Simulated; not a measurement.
**YIr2Si2 (I4/mmm): energies of magnetic orders**

Which of a few magnetic orders of YIr2Si2 (I4/mmm) is lowest at one geometry?

The COD entry's cell or inner coordinates are ideal or old and differ from later refinements, so a difference from it is no clean test against experiment.

Computed with an electronic-structure code (DFT LDA, scalar-relativistic, plane waves, PAW, unless a step's input says otherwise).

**1. Starting point**

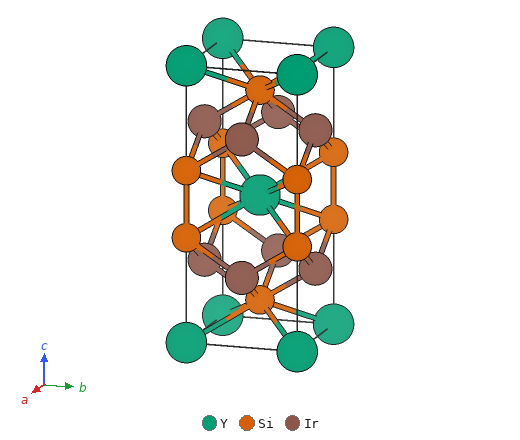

Start, viewed slightly off an axis; yttrium teal, silicon orange, iridium brown. Atoms on the faces are drawn again on the opposite ones. The cell drawn here is the conventional one.

As a file:

```cif
data_structure
_symmetry_space_group_name_H-M 'I4/mmm'
_symmetry_Int_Tables_number 139
_cell_length_a 4.0146
_cell_length_b 4.0146
_cell_length_c 9.8354
_cell_angle_alpha 90.000
_cell_angle_beta 90.000
_cell_angle_gamma 90.000
_cell_volume 158.52
loop_
_atom_site_label
_atom_site_type_symbol
_atom_site_symmetry_multiplicity
_atom_site_Wyckoff_symbol
_atom_site_fract_x
_atom_site_fract_y
_atom_site_fract_z
_atom_site_occupancy
Y1 Y 2 a 0.00000 0.00000 0.00000 1
Si1 Si 4 e 0.00000 0.00000 0.37882 1
Ir1 Ir 4 d 0.00000 0.50000 0.25000 1
```

This cell comes from an earlier session at LDA: 15.852 Å³/atom at -0.01 GPa, on a 14×14×14 mesh.

**2. Antiferromagnetic, in the cell as typed**

The input, input.yaml:

```yaml
crystal:
  lattice:
    - [-2.0072969798, 2.0072969798, 4.9176777635]
    - [2.0072969798, -2.0072969798, 4.9176777635]
    - [2.0072969798, 2.0072969798, -4.9176777635]
  atoms:
    - { symbol: "Y", position: [0.0, 0.0, 0.0] }
    - { symbol: Si, position: [0.3788168885, 0.3788168885, 0.0] }
    - { symbol: Si, position: [0.6211831115, 0.6211831115, 0.0] }
    - { symbol: Ir, position: [0.75, 0.25, 0.5], spin: 1.0 }
    - { symbol: Ir, position: [0.25, 0.75, 0.5], spin: -1.0 }
basis:
  ecutwfc: 420
  ecutrho_ratio: 4
kpoints:
  mp_grid: { grid: [14, 14, 14] }
hamiltonian:
  xc: lda
scf:
  occupations: { method: gaussian, width: 0.05 }
  lower_state_search: "off"
output:
  forces: true
  stress: true
  eigenvalues: true
  populations: true
magnetization:
  spin_polarized: true
```

The run is started by

```
$ dft run input.yaml --threads 2 --pin off --max-ram 5120MiB --backend cpu --events-out ev --progress --plain --runs-dir out
```

Standard output, shortened:

```text
Warning: RAYON_NUM_THREADS=2 ignored (pool sized by the plan → 2); use --threads N
[...]
Pseudopotentials: kind: paw
Pseudopotential: Y, paw, valence charge 11, recommended cutoff 420 eV (normal), Y.paw
Pseudopotential: Si, paw, valence charge 4, recommended cutoff 420 eV (normal), Si.paw
Pseudopotential: Ir, paw, valence charge 17, recommended cutoff 420 eV (normal), Ir.paw
Functional definition: SPW92
[...]
Crystal: 5 atoms, lattice volume = 79.258 Å³
Basis set: ecut = 420 eV, 1533 PW (Γ), FFT grids on a1+a3, a2+a3, a3
Bands: 33, of which v1, the nominal top of the filled ones, is band 27 counted from 1 (26 counted from 0)
Symmetry: 8 space group operations
Space group: I-4m2 (ITA 119), of the structure as read, at distance tolerance 4.3e-5 Å
Magnetic group: BNS 139.538 (UNI 1198), of the structure as read, at distance tolerance 4.3e-5 Å
k-points: 244 of 2744 (time reversal used)
[...]
Starting moments: Σ|m| = 2 μB on 2 of 5 sites
Starting magnetic order: antiferromagnet; an inversion exchanges its spin sublattices: spin-degenerate at every k-point
[...]
SCF iter   1: F=—  HF=-28296.045961 eV  |F-HF|=—  |Δ(HF+E_count)|=         —  Δρ=4.47e-2 (↑4.47e-2 ↓4.47e-2)  dr2=3.84e0  dr2_m=7.01e-1  M=-0.000 μB ∫|m|=0.384 μB  β_m=0.30  ethr=3.10e-3  ⟨swp⟩=5.9  Hψ=64588  notcnv=0  defer=2
[...]
spin=Collinear: Kerker preconditioning applied to the charge; magnetization (m = ρ↑ − ρ↓) channel mixes plain (no charge-response kernel on spin).
[...]
WARN: the starting moments were not kept: the SCF closed with an absolute magnetisation of 7.2e-7 μB, where they sum to 2 μB in size (2 sites). That is at most 0.1 of that sum. Measured as dr2_m measures the in/out step, that magnetisation stands 5.1e-14 eV from none, at or under the [...]
SCF converged after 14 iterations
Magnetization: -0.0000 μB (26.5000 up, 26.5000 down)
Absolute magnetization: 0.0000 μB (∫|ρ↑−ρ↓|, with the PAW one-centre terms)
Spin contamination: 0.0000 ħ² per cell (⟨S²⟩ above its minimum at these occupations)
Per-site moments (μB) at R_I (Å): [(-1.5731089241884636e-10, 1.270008242748207), (-1.326936005452905e-10, 0.9791492388405647), (-1.3269347665138938e-10, 0.9791492388405647), (-1.6660903977025427e-7, 0.9791492388405647), (1.6687965345246621e-7, 0.9791492388405647)]
Free energy (F): -28295.342152 eV
[...]
E sigma→0 (E₀):  -28295.340680 eV
Entropy (-TS):   -0.002944 eV (-0.589 meV/atom)
Fermi energy:    16.748722 eV
[...]
--- Forces (eV/Å), atoms counted from 1 ---
  atom   1  Y     -0.00000000     0.00000000     0.00000000
  atom   2  Si     0.00000000     0.00000000     0.00061564
  atom   3  Si    -0.00000000     0.00000000    -0.00061564
  atom   4  Ir    -0.00000000     0.00000000    -0.00000000
  atom   5  Ir     0.00000000     0.00000000     0.00000000
[...]
--- Stress (GPa, compression-positive) ---
       -0.007539       0.000000       0.000000
        0.000000      -0.007539       0.000000
        0.000000       0.000000      -0.023352
  P = ⅓ Tr σ = -0.0128 GPa (-0.128 kbar)
--- Band table (eV; the first three rows and the last of 488) ---
[...]
--- Löwdin populations: 5 sites ---
  site symbol       q [e]    m [muB]
     0      Y     10.7484    -0.0000
     1     Si      4.1671    -0.0000
     2     Si      4.1671    -0.0000
     3     Ir     16.6897    -0.0000
     4     Ir     16.6897     0.0000
  spilling = 0.010153 (of n_electrons = 53.000000)
```

Run time: 2.1 min. Hardware: 2 threads of Intel Xeon at 2.70GHz, shared host; peak memory 1.1 GiB.

Read off: volume 15.852 Å³/atom, pressure -0.01 GPa, no gap, no moment left.

In this order, neighbours among magnetic atoms: 0 of 4 parallel, 4 of 4 parallel (shell by shell, nearest first).

**3. Ferromagnetic, larger cell**

The input, input.yaml:

```yaml
crystal:
  lattice:
    - [4.0145939596, 0.0, 0.0]
    - [0.0, 4.0145939596, 0.0]
    - [0.0, 0.0, 9.8353555269]
  atoms:
    - { symbol: "Y", position: [0.0, 0.0, 0.0] }
    - { symbol: Si, position: [0.0, 0.0, 0.3788168885] }
    - { symbol: Si, position: [0.0, 0.0, 0.6211831115] }
    - { symbol: Ir, position: [0.0, 0.5, 0.25], spin: 1.0 }
    - { symbol: Ir, position: [0.5, 0.0, 0.25], spin: 1.0 }
    - { symbol: "Y", position: [0.5, 0.5, 0.5] }
    - { symbol: Si, position: [0.5, 0.5, 0.8788168885] }
    - { symbol: Si, position: [0.5, 0.5, 1.1211831115] }
    - { symbol: Ir, position: [0.5, 1.0, 0.75], spin: 1.0 }
    - { symbol: Ir, position: [1.0, 0.5, 0.75], spin: 1.0 }
basis:
  ecutwfc: 420
  ecutrho_ratio: 4
kpoints:
  mp_grid: { grid: [8, 8, 4] }
hamiltonian:
  xc: lda
scf:
  occupations: { method: gaussian, width: 0.05 }
  lower_state_search: "off"
output:
  forces: true
  stress: true
  eigenvalues: true
  populations: true
magnetization:
  spin_polarized: true
```

The run is started by

```
$ dft run input.yaml --threads 2 --pin off --max-ram 5120MiB --backend cpu --events-out ev --progress --plain --runs-dir out
```

Standard output, shortened:

```text
Warning: RAYON_NUM_THREADS=2 ignored (pool sized by the plan → 2); use --threads N
[...]
[... 5 set-up lines as earlier in the session ...]
[...]
Crystal: 10 atoms, lattice volume = 158.516 Å³
Basis set: ecut = 420 eV, 3065 PW (Γ)
Bands: 66, of which v1, the nominal top of the filled ones, is band 53 counted from 1 (52 counted from 0)
Symmetry: 32 space group operations
Space group: I4/mmm (ITA 139), of the structure as read, at distance tolerance 5.4e-5 Å
Magnetic group: BNS 139.531 (UNI 1191), of the structure as read, at distance tolerance 5.4e-5 Å
k-points: 45 of 256
[...]
Starting moments: Σ|m| = 4 μB on 4 of 10 sites
[...]
WARN: the starting moments were not kept: the SCF closed with an absolute magnetisation of 9.2e-6 μB, where they sum to 4 μB in size (4 sites). That is at most 0.1 of that sum. Measured as dr2_m measures the in/out step, that magnetisation stands 2.5e-12 eV from none, at or under the [...]
  atom   1  Y      0.00000000     0.00000000     0.00000000
  atom   2  Si     0.00000000     0.00000000     0.06974753
  atom   3  Si     0.00000000    -0.00000000    -0.06974753
  atom   4  Ir     0.00000000     0.00000000     0.00000000
  atom   5  Ir    -0.00000000    -0.00000000    -0.00000000
  atom   6  Y      0.00000000     0.00000000     0.00000000
  atom   7  Si     0.00000000     0.00000000     0.06974753
  atom   8  Si     0.00000000    -0.00000000    -0.06974753
[...]
--- Stress (GPa, compression-positive) ---
       -0.204228       0.000000       0.000000
        0.000000      -0.204228       0.000000
        0.000000       0.000000       0.139967
  P = ⅓ Tr σ = -0.0895 GPa (-0.895 kbar)
--- Band table (eV; the first three rows and the last of 90) ---
[...]
--- Löwdin populations: 10 sites ---
  site symbol       q [e]    m [muB]
     0      Y     10.7503    -0.0000
     1     Si      4.1666    -0.0000
     2     Si      4.1666    -0.0000
     3     Ir     16.6905    -0.0000
     4     Ir     16.6905    -0.0000
     5      Y     10.7503    -0.0000
     6     Si      4.1666    -0.0000
     7     Si      4.1666    -0.0000
     8     Ir     16.6905    -0.0000
     9     Ir     16.6905    -0.0000
  spilling = 0.010104 (of n_electrons = 106.000000)
```

Wall time 63 s (2 threads of Intel Xeon at 2.70GHz, shared host); peak memory 0.89 GiB.

In short: volume 15.852 Å³/atom, pressure -0.09 GPa, metallic, no moment left.

**4. Antiferromagnetic, propagation vector (1, 1, 1)**

input.yaml, as its differences from that of step 3:

```diff
@@ -10,3 +10,3 @@
     - { symbol: Ir, position: [0.0, 0.5, 0.25], spin: 1.0 }
-    - { symbol: Ir, position: [0.5, 0.0, 0.25], spin: 1.0 }
+    - { symbol: Ir, position: [0.5, 0.0, 0.25], spin: -1.0 }
     - { symbol: "Y", position: [0.5, 0.5, 0.5] }
@@ -14,3 +14,3 @@
     - { symbol: Si, position: [0.5, 0.5, 1.1211831115] }
-    - { symbol: Ir, position: [0.5, 1.0, 0.75], spin: 1.0 }
+    - { symbol: Ir, position: [0.5, 1.0, 0.75], spin: -1.0 }
     - { symbol: Ir, position: [1.0, 0.5, 0.75], spin: 1.0 }
```

The run is started by

```
$ dft run input.yaml --threads 2 --pin off --max-ram 5120MiB --backend cpu --events-out ev --progress --plain --runs-dir out
```

Standard output, shortened:

```text
Warning: RAYON_NUM_THREADS=2 ignored (pool sized by the plan → 2); use --threads N
[...]
[... 5 set-up lines as earlier in the session ...]
[...]
Crystal: 10 atoms, lattice volume = 158.516 Å³
Basis set: ecut = 420 eV, 3065 PW (Γ)
Bands: 66, of which v1, the nominal top of the filled ones, is band 53 counted from 1 (52 counted from 0)
Symmetry: 16 space group operations
Space group: P42/mmc (ITA 131), of the structure as read, at distance tolerance 5.4e-5 Å
Magnetic group: BNS 131.446 (UNI 1106), of the structure as read, at distance tolerance 5.4e-5 Å
k-points: 45 of 256
[...]
Starting moments: Σ|m| = 4 μB on 4 of 10 sites
Starting magnetic order: antiferromagnet; a translation exchanges its spin sublattices: spin-degenerate at every k-point
[...]
WARN: the starting moments were not kept: the SCF closed with an absolute magnetisation of 6.9e-6 μB, where they sum to 4 μB in size (4 sites). That is at most 0.1 of that sum. Measured as dr2_m measures the in/out step, that magnetisation stands 1.7e-12 eV from none, at or under the [...]
  atom   1  Y      0.00000000    -0.00000000     0.00000000
  atom   2  Si     0.00000000     0.00000000     0.06975213
  atom   3  Si     0.00000000     0.00000000    -0.06975213
  atom   4  Ir     0.00000000     0.00000000    -0.00000000
  atom   5  Ir    -0.00000000     0.00000000     0.00000000
  atom   6  Y      0.00000000     0.00000000     0.00000000
  atom   7  Si     0.00000000     0.00000000     0.06975213
  atom   8  Si     0.00000000     0.00000000    -0.06975213
[...]
--- Stress (GPa, compression-positive) ---
       -0.204233       0.000000       0.000000
        0.000000      -0.204233       0.000000
        0.000000       0.000000       0.139943
  P = ⅓ Tr σ = -0.0895 GPa (-0.895 kbar)
--- Band table (eV; the first three rows and the last of 90) ---
[...]
--- Löwdin populations: 10 sites ---
  site symbol       q [e]    m [muB]
     0      Y     10.7503    -0.0000
     1     Si      4.1666     0.0000
     2     Si      4.1666     0.0000
     3     Ir     16.6905    -0.0000
     4     Ir     16.6905     0.0000
     5      Y     10.7503    -0.0000
     6     Si      4.1666     0.0000
     7     Si      4.1666     0.0000
     8     Ir     16.6905     0.0000
     9     Ir     16.6905    -0.0000
  spilling = 0.010104 (of n_electrons = 106.000000)
```

Wall time 52 s (2 threads of Intel Xeon at 2.70GHz, shared host); peak memory 0.9 GiB.

This gives: volume 15.852 Å³/atom, pressure -0.09 GPa, a metal on this mesh, no moment left.

In this order, neighbours among magnetic atoms: 0 of 4 parallel, 4 of 4 parallel (shell by shell, nearest first).

**5. Antiferromagnetic, propagation vector (1, 1, 1)**

input.yaml, as its differences from that of step 4:

```diff
@@ -10,3 +10,3 @@
     - { symbol: Ir, position: [0.0, 0.5, 0.25], spin: 1.0 }
-    - { symbol: Ir, position: [0.5, 0.0, 0.25], spin: -1.0 }
+    - { symbol: Ir, position: [0.5, 0.0, 0.25], spin: 1.0 }
     - { symbol: "Y", position: [0.5, 0.5, 0.5] }
@@ -15,3 +15,3 @@
     - { symbol: Ir, position: [0.5, 1.0, 0.75], spin: -1.0 }
-    - { symbol: Ir, position: [1.0, 0.5, 0.75], spin: 1.0 }
+    - { symbol: Ir, position: [1.0, 0.5, 0.75], spin: -1.0 }
 basis:
```

The run is started by

```
$ dft run input.yaml --threads 2 --pin off --max-ram 5120MiB --backend cpu --events-out ev --progress --plain --runs-dir out
```

Standard output, shortened:

```text
Warning: RAYON_NUM_THREADS=2 ignored (pool sized by the plan → 2); use --threads N
[...]
[... 5 set-up lines as earlier in the session ...]
[...]
Crystal: 10 atoms, lattice volume = 158.516 Å³
Basis set: ecut = 420 eV, 3065 PW (Γ)
Bands: 66, of which v1, the nominal top of the filled ones, is band 53 counted from 1 (52 counted from 0)
[... 1 set-up line as earlier in the session ...]
Space group: P4/nmm (ITA 129), of the structure as read, at distance tolerance 5.4e-5 Å
Magnetic group: BNS 129.422 (UNI 1082), of the structure as read, at distance tolerance 5.4e-5 Å
k-points: 45 of 256
[...]
Starting moments: Σ|m| = 4 μB on 4 of 10 sites
Starting magnetic order: antiferromagnet; a translation exchanges its spin sublattices: spin-degenerate at every k-point
[...]
WARN: the starting moments were not kept: the SCF closed with an absolute magnetisation of 1.4e-5 μB, where they sum to 4 μB in size (4 sites). That is at most 0.1 of that sum. Measured as dr2_m measures the in/out step, that magnetisation stands 5.5e-12 eV from none, at or under the [...]
  atom   1  Y      0.00000000     0.00000000     0.00000010
  atom   2  Si     0.00000000     0.00000000     0.06975093
  atom   3  Si     0.00000000     0.00000000    -0.06975090
  atom   4  Ir    -0.00000000     0.00000000     0.00000000
  atom   5  Ir    -0.00000000     0.00000000     0.00000000
  atom   6  Y      0.00000000     0.00000000    -0.00000010
  atom   7  Si     0.00000000     0.00000000     0.06975090
  atom   8  Si     0.00000000     0.00000000    -0.06975093
[...]
--- Stress (GPa, compression-positive) ---
       -0.204244       0.000000       0.000000
        0.000000      -0.204244       0.000000
        0.000000       0.000000       0.139940
  P = ⅓ Tr σ = -0.0895 GPa (-0.895 kbar)
--- Band table (eV; the first three rows and the last of 90) ---
[...]
--- Löwdin populations: 10 sites ---
  site symbol       q [e]    m [muB]
     0      Y     10.7503    -0.0000
     1     Si      4.1666     0.0000
     2     Si      4.1666    -0.0000
     3     Ir     16.6905    -0.0000
     4     Ir     16.6905    -0.0000
     5      Y     10.7503    -0.0000
     6     Si      4.1666    -0.0000
     7     Si      4.1666     0.0000
     8     Ir     16.6905     0.0000
     9     Ir     16.6905     0.0000
  spilling = 0.010104 (of n_electrons = 106.000000)
```

Wall time 57 s (2 threads of Intel Xeon at 2.70GHz, shared host); peak memory 0.91 GiB.

Result: volume 15.852 Å³/atom, pressure -0.09 GPa, metallic, no moment left.

In this order, neighbours among magnetic atoms: 4 of 4 parallel, 4 of 4 parallel (shell by shell, nearest first).

**6. Ferromagnetic, larger cell**

The input, input.yaml:

```yaml
crystal:
  lattice:
    - [-2.0072969798, 2.0072969798, -4.9176777635]
    - [-2.0072969798, 2.0072969798, 4.9176777635]
    - [4.0145939596, 4.0145939596, 0.0]
  atoms:
    - { symbol: "Y", position: [0.0, 0.0, 0.0] }
    - { symbol: Si, position: [-0.3788168885, 0.3788168885, 0.0] }
    - { symbol: Si, position: [-0.6211831115, 0.6211831115, 0.0] }
    - { symbol: Ir, position: [0.0, 0.5, 0.25], spin: 1.0 }
    - { symbol: Ir, position: [-0.5, 0.0, 0.25], spin: 1.0 }
    - { symbol: "Y", position: [0.5, 0.5, 0.5] }
    - { symbol: Si, position: [0.1211831115, 0.8788168885, 0.5] }
    - { symbol: Si, position: [-0.1211831115, 1.1211831115, 0.5] }
    - { symbol: Ir, position: [0.5, 1.0, 0.75], spin: 1.0 }
    - { symbol: Ir, position: [0.0, 0.5, 0.75], spin: 1.0 }
basis:
  ecutwfc: 420
  ecutrho_ratio: 4
kpoints:
  mp_grid: { grid: [6, 6, 6] }
hamiltonian:
  xc: lda
scf:
  occupations: { method: gaussian, width: 0.05 }
  lower_state_search: "off"
output:
  forces: true
  stress: true
  eigenvalues: true
  populations: true
magnetization:
  spin_polarized: true
```

The run is started by

```
$ dft run input.yaml --threads 2 --pin off --max-ram 5120MiB --backend cpu --events-out ev --progress --plain --runs-dir out
```

Standard output, shortened:

```text
Warning: RAYON_NUM_THREADS=2 ignored (pool sized by the plan → 2); use --threads N
[...]
[... 5 set-up lines as earlier in the session ...]
[...]
Crystal: 10 atoms, lattice volume = 158.516 Å³
Basis set: ecut = 420 eV, 3079 PW (Γ)
Bands: 66, of which v1, the nominal top of the filled ones, is band 53 counted from 1 (52 counted from 0)
[... 2 set-up lines as earlier in the session ...]
Magnetic group: BNS 139.531 (UNI 1191), of the structure as read, at distance tolerance 5.4e-5 Å
k-points: 52 of 216
[...]
Starting moments: Σ|m| = 4 μB on 4 of 10 sites
[...]
WARN: the starting moments were not kept: the SCF closed with an absolute magnetisation of 7.4e-6 μB, where they sum to 4 μB in size (4 sites). That is at most 0.1 of that sum. Measured as dr2_m measures the in/out step, that magnetisation stands 1.5e-12 eV from none, at or under the [...]
  atom   1  Y      0.00000000     0.00000000    -0.00000000
  atom   2  Si    -0.00000000     0.00000000     0.00469639
  atom   3  Si    -0.00000000     0.00000000    -0.00469639
  atom   4  Ir     0.00000000     0.00000000    -0.00000000
  atom   5  Ir     0.00000000     0.00000000     0.00000000
  atom   6  Y      0.00000000     0.00000000    -0.00000000
  atom   7  Si    -0.00000000     0.00000000     0.00469639
  atom   8  Si    -0.00000000     0.00000000    -0.00469639
[...]
--- Stress (GPa, compression-positive) ---
       -0.154989       0.057354      -0.000000
        0.057354      -0.154989       0.000000
        0.000000       0.000000       0.126457
  P = ⅓ Tr σ = -0.0612 GPa (-0.612 kbar)
--- Band table (eV; the first three rows and the last of 104) ---
[...]
--- Löwdin populations: 10 sites ---
  site symbol       q [e]    m [muB]
     0      Y     10.7504    -0.0000
     1     Si      4.1670    -0.0000
     2     Si      4.1670    -0.0000
     3     Ir     16.6895    -0.0000
     4     Ir     16.6895    -0.0000
     5      Y     10.7504    -0.0000
     6     Si      4.1670    -0.0000
     7     Si      4.1670    -0.0000
     8     Ir     16.6895    -0.0000
     9     Ir     16.6895    -0.0000
  spilling = 0.010129 (of n_electrons = 106.000000)
```

It took 73 s on 2 threads of Intel Xeon at 2.70GHz, shared host; peak memory 0.96 GiB.

This gives: volume 15.852 Å³/atom, pressure -0.06 GPa, a metal on this mesh, no moment left.

(Continued in part 2 of 2.)
